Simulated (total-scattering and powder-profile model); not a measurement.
# Thermal motion in the pair distribution function of Li₃Cr₂P₃O₁₂

Li₃Cr₂P₃O₁₂ in the triclinic space group P1, a = 8.368 Å, b = 8.378 Å, c = 8.980 Å, α = 62.3°, β = 90.0° and γ = 60.1° (computed by DFT). G(r) was computed for neutrons from the same positions with three strengths of thermal motion, and cut at Q = 30 Å⁻¹.

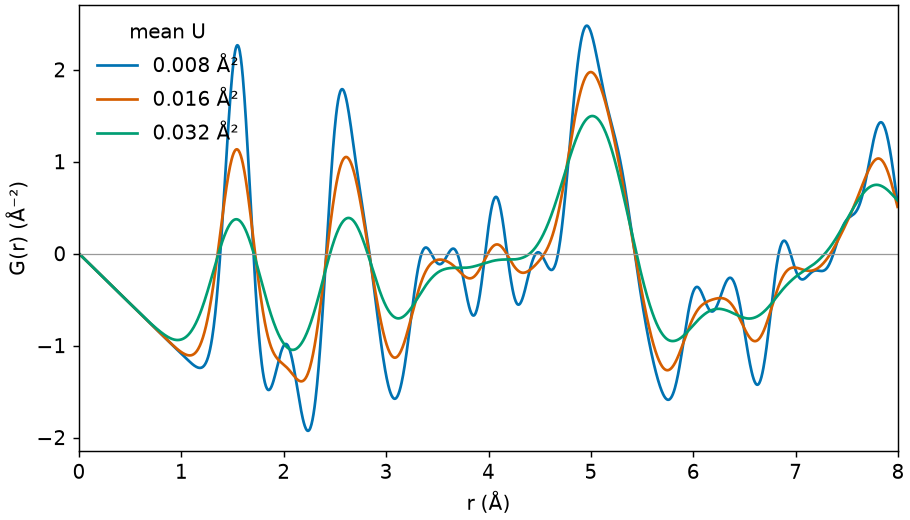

The highest peak shown, at 4.96 Å, sinks from 2.5 to 1.5 Å⁻² as the mean square displacement of the atoms (along one direction) goes from 0.008 to 0.032 Å². A pair's distance spreads by the displacements of both atoms, so its peak has the variance Uᵢ + Uⱼ; the number of pairs, and with it the area, stays. In this model the atoms move independently. Real neighbours move partly together, which keeps the first peaks sharper. The run says nothing on whether this crystal structure is the stable one.
